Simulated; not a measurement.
# C2H5AlCl radical: one molecule under many settings

Aim: run C2H5AlCl radical under a spread of inputs, and see what each costs and gives.

The runs use an electronic-structure code, Gaussian basis; the settings change from run to run.

## (1) The geometry

The structure was relaxed beforehand with PBE0-D4 in a triple-zeta def2 set.

SMILES `C[CH2][Al][Cl]`, 9 atoms, charge 0, spin multiplicity 2.

Atoms are counted from 1 here; the program's logs count them from 0.

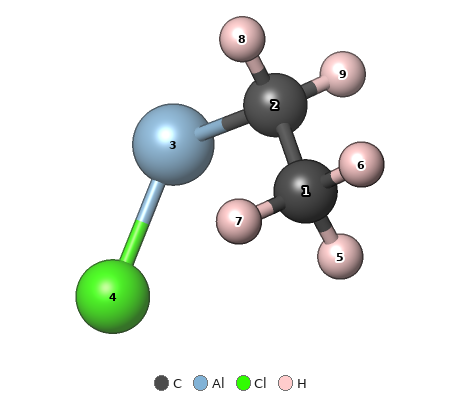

The geometry (carbon dark grey, aluminium light blue, chlorine green, hydrogen pink); atoms are numbered from 1 in the order of the file.

## (2) wB97/def2-TZVPD

This run has atoms shaken by 0.08 Å, high accuracy.

File in.yaml:

```yaml
crystal:
  periodic: [false, false, false]
  atoms:
    - {symbol: C, position_ang: [-0.073896, 0.900021, 0.050547]}
    - {symbol: C, position_ang: [-0.266286, -0.441729, 0.686926]}
    - {symbol: Al, position_ang: [0.278969, -1.878879, -0.446427]}
    - {symbol: Cl, position_ang: [1.050929, -1.497397, -2.216463]}
    - {symbol: H, position_ang: [-0.708730, 1.094328, -0.839509]}
    - {symbol: H, position_ang: [-0.456058, 1.781144, 0.708237]}
    - {symbol: H, position_ang: [0.919848, 1.191797, -0.281503]}
    - {symbol: H, position_ang: [0.327016, -0.546787, 1.535860]}
    - {symbol: H, position_ang: [-1.102973, -0.757251, 0.920596]}
basis:
  gaussian: {orbitals: def2-TZVPD}
magnetization: {spin_polarized: true, initial_magnetization: 1}
hamiltonian: {xc: {name: wB97}}
accuracy: high
output: {forces: true}
```

On the command line:

```sh
dft run in.yaml --threads 2 --pin off --events-out ev --progress --plain --max-ram 31744MiB --backend cpu
```

What it wrote (excerpt; [...] marks lines left out):

```text
Functional definition: wB97
  name "wB97"
  cite "Chai & Head-Gordon, J. Chem. Phys. 128, 084106 (2008) doi:10.1063/1.2834918"
  cite "Becke, J. Chem. Phys. 107, 8554 (1997) doi:10.1063/1.475007"
[...]
  # The coefficients of nought are those of the uniform gas.
[...]
      + integral(e_c_pw_opposite_spin*poly(b97_u_opposite, 1, cos1, cos2, cos3, cos4))
3361 factors; integrals over basis functions are off by at most 3.7e-9 eV
880 factors; integrals over basis functions are off by at most 1.8e-9 eV
[...]
mean field -21275.35871843 eV, -781.8550119464 hartree, gradient 9.0e-8 eV, S^2 0.753171; 0 other end points of the search recorded, 0 dependent functions left out
[...]
reference -21275.35871751 eV, -781.8550119125 hartree; 24, 23 occupied and 184, 185 virtual orbitals, 3361 factors
Total energy: -21275.35871751 eV, -781.8550119125 hartree
Atom 0 at    -0.073896     0.900021     0.050547 Å, force    -2.134700     3.098763     0.163950 eV/Å
Atom 1 at    -0.266286    -0.441729     0.686926 Å, force     7.916841     2.588969    -3.394281 eV/Å
Atom 2 at     0.278969    -1.878879    -0.446427 Å, force    -0.664447    -1.524705     1.917681 eV/Å
Atom 3 at     1.050929    -1.497397    -2.216463 Å, force     1.200720     0.596513    -2.738336 eV/Å
Atom 4 at    -0.708730     1.094328    -0.839509 Å, force     0.247469    -0.616819     0.165925 eV/Å
Atom 5 at    -0.456058     1.781144     0.708237 Å, force     0.838807    -1.426644    -0.590663 eV/Å
Atom 6 at     0.919848     1.191797    -0.281503 Å, force     0.342241    -0.437468     0.253154 eV/Å
Atom 7 at     0.327016    -0.546787     1.535860 Å, force     1.206242    -0.109598     1.811080 eV/Å
Atom 8 at    -1.102973    -0.757251     0.920596 Å, force    -8.953174    -2.169010     2.411489 eV/Å
Dipole moment:    -0.113850     0.112885     0.249517 e Å
```

Wall time 60 s (2 threads of AMD EPYC 7R13, shared host); peak memory 2 GiB.

Largest force 9.523 eV/Å, dipole 1.42 D, ⟨S²⟩ 0.753.

## (3) wB97X/aug-pcseg-2

Options: a point charge of 1.00 e beside it.

File in.yaml:

```yaml
crystal:
  periodic: [false, false, false]
  atoms:
    - {symbol: C, position_ang: [-0.090730, 0.951255, 0.000771]}
    - {symbol: C, position_ang: [-0.229194, -0.406798, 0.681335]}
    - {symbol: Al, position_ang: [0.321956, -1.954568, -0.424936]}
    - {symbol: Cl, position_ang: [1.143572, -1.515605, -2.335188]}
    - {symbol: H, position_ang: [-0.701600, 1.015732, -0.902403]}
    - {symbol: H, position_ang: [-0.401224, 1.763336, 0.665850]}
    - {symbol: H, position_ang: [0.939906, 1.149298, -0.301297]}
    - {symbol: H, position_ang: [0.368059, -0.455606, 1.600497]}
    - {symbol: H, position_ang: [-1.262244, -0.593442, 0.998370]}
basis:
  gaussian: {orbitals: aug-pcseg-2, point_charges: [{charge: 1.00, position_ang: [5.967, -0.631, -0.312]}]}
magnetization: {spin_polarized: true, initial_magnetization: 1}
hamiltonian: {xc: {name: wB97X}}
```

On the command line:

```sh
dft run in.yaml --threads 2 --pin off --events-out ev --progress --plain --max-ram 31744MiB --backend cuda --devices 0, --max-vram 18GiB
```

What it wrote (excerpt; [...] marks lines left out):

```text
Functional definition: wB97X
  name "wB97X"
  cite "Chai & Head-Gordon, J. Chem. Phys. 128, 084106 (2008) doi:10.1063/1.2834918"
  cite "Becke, J. Chem. Phys. 107, 8554 (1997) doi:10.1063/1.475007"
[...]
  # The coefficients of nought are those of the uniform gas.
[...]
      + exact_x_lr(omega)
[...]
      + integral(e_c_pw_opposite_spin*poly(b97_u_opposite, 1, cos1, cos2, cos3, cos4))
1360 factors; their error is unknown
576 factors; integrals over basis functions are off by at most 3.1e-5 eV
[...]
mean field -21277.12441417 eV, -781.9199000679 hartree, gradient 3.4e-5 eV, S^2 0.753794; 0 other end points of the search recorded, 0 dependent functions left out
reference -21277.12437051 eV, -781.9198984632 hartree; 24, 23 occupied and 283, 284 virtual orbitals, 1360 factors
Total energy: -21277.12437051 eV, -781.9198984632 hartree
```

Run time: 3 s. Hardware: 1 × H100 (card shared with other runs) with 2 threads of AMD EPYC 7R13, shared host; peak host memory 1 GiB.

⟨S²⟩ 0.754.

## (4) HSE06/def2-SVPD

Set apart from the defaults: charge -1, multiplicity 1, D3(BJ) dispersion.

in.yaml: that of step 3 with these lines changed.

```diff
@@ -13,4 +13,4 @@
 basis:
-  gaussian: {orbitals: aug-pcseg-2, point_charges: [{charge: 1.00, position_ang: [5.967, -0.631, -0.312]}]}
-magnetization: {spin_polarized: true, initial_magnetization: 1}
-hamiltonian: {xc: {name: wB97X}}
+  gaussian: {orbitals: def2-SVPD}
+total_charge: -1
+hamiltonian: {xc: {name: HSE06}, dispersion: d3bj}
```

On the command line:

```sh
dft run in.yaml --threads 2 --pin off --events-out ev --progress --plain --max-ram 31744MiB --backend cpu
```

What it wrote (excerpt; [...] marks lines left out):

```text
Functional definition: HSE06
  name "HSE06"
  cite "Heyd, Scuseria & Ernzerhof, J. Chem. Phys. 118, 8207 (2003) doi:10.1063/1.1564060"
  cite "Krukau, Vydrov, Izmaylov & Scuseria, J. Chem. Phys. 125, 224106 (2006) doi:10.1063/1.2404663"
  cite "Heyd & Scuseria, J. Chem. Phys. 120, 7274 (2004) doi:10.1063/1.1668634"
  cite "Ernzerhof & Perdew, J. Chem. Phys. 109, 3313 (1998) doi:10.1063/1.476928"
  cite "Perdew, Burke & Ernzerhof, Phys. Rev. Lett. 77, 3865 (1996) doi:10.1103/PhysRevLett.77.3865"
  parent pbe
[...]
  # The whole range is PBE's own exchange, as in plane waves. The composition of these papers is wPBEh.
[...]
1189 factors; their error is unknown
157 factors; integrals over basis functions are off by at most 2.0e-6 eV
[...]
mean field -21259.48682813 eV, -781.2717307361 hartree, gradient 5.2e-5 eV, S^2 0.000000; 0 other end points of the search recorded, 0 dependent functions left out
reference -21259.48687586 eV, -781.2717324899 hartree; 24, 24 occupied and 107, 107 virtual orbitals, 1189 factors
Total energy: -21259.62978313 eV, -781.2769842353 hartree
```

It took 1.9 s on 2 threads of AMD EPYC 7R13, shared host; peak memory 0.28 GiB.

## (5) B2PLYP/cc-pVTZ

Options: atoms shaken by 0.15 Å.

File in.yaml:

```yaml
crystal:
  periodic: [false, false, false]
  atoms:
    - {symbol: C, position_ang: [-0.151619, 0.790105, 0.035114]}
    - {symbol: C, position_ang: [-0.154481, -0.457798, 0.895794]}
    - {symbol: Al, position_ang: [0.546917, -1.848627, -0.566999]}
    - {symbol: Cl, position_ang: [1.042432, -1.534619, -2.329577]}
    - {symbol: H, position_ang: [-0.686229, 1.093508, -1.012322]}
    - {symbol: H, position_ang: [-0.466933, 1.755693, 0.655487]}
    - {symbol: H, position_ang: [1.172829, 1.023301, -0.246523]}
    - {symbol: H, position_ang: [0.306619, -0.648382, 1.462294]}
    - {symbol: H, position_ang: [-1.119361, -0.610436, 1.018559]}
basis:
  gaussian: {orbitals: cc-pVTZ}
magnetization: {spin_polarized: true, initial_magnetization: 1}
hamiltonian: {xc: {name: B2PLYP}}
```

Launched as before.

What it wrote (excerpt; [...] marks lines left out):

```text
Functional definition: B2PLYP
  name "B2PLYP"
  cite "Grimme, J. Chem. Phys. 124, 034108 (2006) doi:10.1063/1.2148954"
  cite "Becke, Phys. Rev. A 38, 3098 (1988) doi:10.1103/PhysRevA.38.3098"
  cite "Lee, Yang & Parr, Phys. Rev. B 37, 785 (1988) doi:10.1103/PhysRevB.37.785"
[...]
1136 factors; integrals over basis functions are off by at most 9.7e-4 eV
[...]
mean field -21256.59140076 eV, -781.1653257429 hartree, gradient 4.6e-6 eV, S^2 0.760276; 0 other end points of the search recorded, 0 dependent functions left out
12 core orbitals not correlated: weight in the atoms' cores, before any rotation towards them, 1.000 or more for the frozen orbitals, at most 0.000 for the correlated occupied ones
reference -21256.59156795 eV, -781.1653318870 hartree; 12, 11 occupied and 174, 175 virtual orbitals, 1136 factors
second order -20.06364401 eV of doubles, -0.00000000 eV of singles
Total energy: -21262.00875183 eV, -781.3644097228 hartree
```

It took 8.1 s on 2 threads of AMD EPYC 7R13, shared host; peak memory 0.57 GiB.

⟨S²⟩ 0.760.

## (6) B97M-V/6-31G*

Options: a point charge of 1.00 e beside it, relativity set to none.

File in.yaml:

```yaml
crystal:
  periodic: [false, false, false]
  atoms:
    - {symbol: C, position_ang: [-0.090730, 0.951255, 0.000771]}
    - {symbol: C, position_ang: [-0.229194, -0.406798, 0.681335]}
    - {symbol: Al, position_ang: [0.321956, -1.954568, -0.424936]}
    - {symbol: Cl, position_ang: [1.143572, -1.515605, -2.335188]}
    - {symbol: H, position_ang: [-0.701600, 1.015732, -0.902403]}
    - {symbol: H, position_ang: [-0.401224, 1.763336, 0.665850]}
    - {symbol: H, position_ang: [0.939906, 1.149298, -0.301297]}
    - {symbol: H, position_ang: [0.368059, -0.455606, 1.600497]}
    - {symbol: H, position_ang: [-1.262244, -0.593442, 0.998370]}
basis:
  gaussian: {orbitals: "6-31G*", point_charges: [{charge: 1.00, position_ang: [4.965, -0.699, 0.131]}]}
magnetization: {spin_polarized: true, initial_magnetization: 1}
hamiltonian: {xc: {name: B97M-V}, pseudopotentials: {relativity: none}}
output: {forces: true}
```

Launched as before.

What it wrote (excerpt; [...] marks lines left out):

```text
Functional definition: B97M-V
  name "B97M-V"
  cite "Mardirossian & Head-Gordon, J. Chem. Phys. 142, 074111 (2015) doi:10.1063/1.4907719"
  cite "Becke, J. Chem. Phys. 107, 8554 (1997) doi:10.1063/1.475007"
  cite "Vydrov & Van Voorhis, J. Chem. Phys. 133, 244103 (2010) doi:10.1063/1.3521275"
  # Of w^i u^j: cxij and so on, Table III.
[...]
  gx(w, u) = cx00 + cx01*u + cx02*u^2 + (cx10 + cx11*u)*w
  gss(w, u) = css00 + css02*u^2 + css10*w + (css32*w^3 + css42*w^4)*u^2
  gos(w, u) = cos00 + cos01*u + cos03*u^3 + cos10*w + cos32*w^3*u^2
[...]
      + integral(e_c_pw_mod_opposite_spin*gos(b97_w_opposite, b97_u_opposite)) + vv10(b, c)
985 factors; their error is unknown
[...]
mean field -21270.46075653 eV, -781.6750151663 hartree, gradient 4.5e-5 eV, S^2 0.752313; 0 other end points of the search recorded, 0 dependent functions left out
[...]
reference -21270.46081001 eV, -781.6750171316 hartree; 24, 23 occupied and 54, 55 virtual orbitals, 985 factors
Total energy: -21270.46081001 eV, -781.6750171316 hartree
Atom 0 at    -0.090730     0.951255     0.000771 Å, force    -0.104564    -0.036472    -0.006816 eV/Å
Atom 1 at    -0.229194    -0.406798     0.681335 Å, force    -0.018412     0.063633    -0.046097 eV/Å
Atom 2 at     0.321956    -1.954568    -0.424936 Å, force    -0.175865    -0.278994     0.183406 eV/Å
Atom 3 at     1.143572    -1.515605    -2.335188 Å, force     0.247819     0.142388    -0.146600 eV/Å
Atom 4 at    -0.701600     1.015732    -0.902403 Å, force     0.033103     0.027672     0.037271 eV/Å
Atom 5 at    -0.401224     1.763336     0.665850 Å, force     0.013598    -0.009234    -0.025674 eV/Å
Atom 6 at     0.939906     1.149298    -0.301297 Å, force     0.047943     0.057706    -0.033957 eV/Å
Atom 7 at     0.368059    -0.455606     1.600497 Å, force    -0.052399     0.008402     0.085173 eV/Å
Atom 8 at    -1.262244    -0.593442     0.998370 Å, force     0.032643     0.034835     0.041838 eV/Å
Dipole moment:    -0.511545     0.037245     0.410039 e Å
```

It took 6.5 s on 2 threads of AMD EPYC 7R13, shared host; peak memory 0.32 GiB.

Largest force 0.377 eV/Å, dipole 3.15 D, ⟨S²⟩ 0.752.

(Continued in part 2 of 2.)
